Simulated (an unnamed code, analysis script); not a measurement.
# Energy of CuO against its magnetic moment

CuO (space group C2/c, No. 15); a = 4.100 Å, b = 4.045 Å, c = 5.176 Å and β = 90.3°. The total spin moment was held at a series of values (the cell holds 4 atoms), calculated in the unnamed code with the PBEsol functional (a plane-wave cutoff of 420 eV and 13 × 13 × 8 k-points). The second plot shows the slope dE/dM, which is the magnetic field needed to hold each moment (1 meV/μB is 17.3 T). Energies count from the state without a moment.

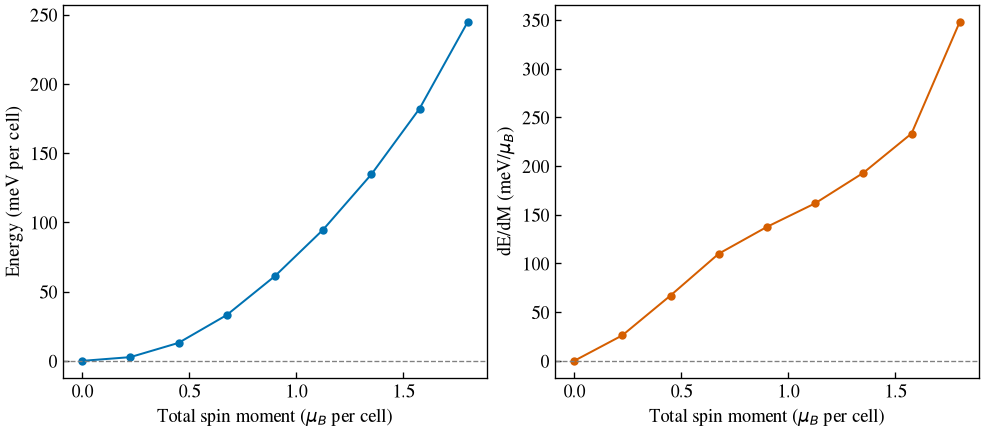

The energy is lowest without a moment, so the crystal doesn't turn ferromagnetic by itself at this level. A moment of 0.23 μB per cell costs 2.7 meV and takes a field of about 450 T to hold. Only uniform moments are compared here; antiferromagnetic orders would need separate runs. The cell is a computed one from the Materials Project, not a measured one.

Wall times in the study that this comes from, which may hold more runs than are used here (unnamed code, SCF, CuO, 4 atoms, k-mesh 13×13×8, cutoff 420 eV), all on 2 threads of Arm Neoverse V2, shared host:

| level | runs | wall time |
| --- | --- | --- |
| PBEsol, spin-polarised | 13 | 44 to 71 s each |
| PBEsol | 2 | 14 s each |
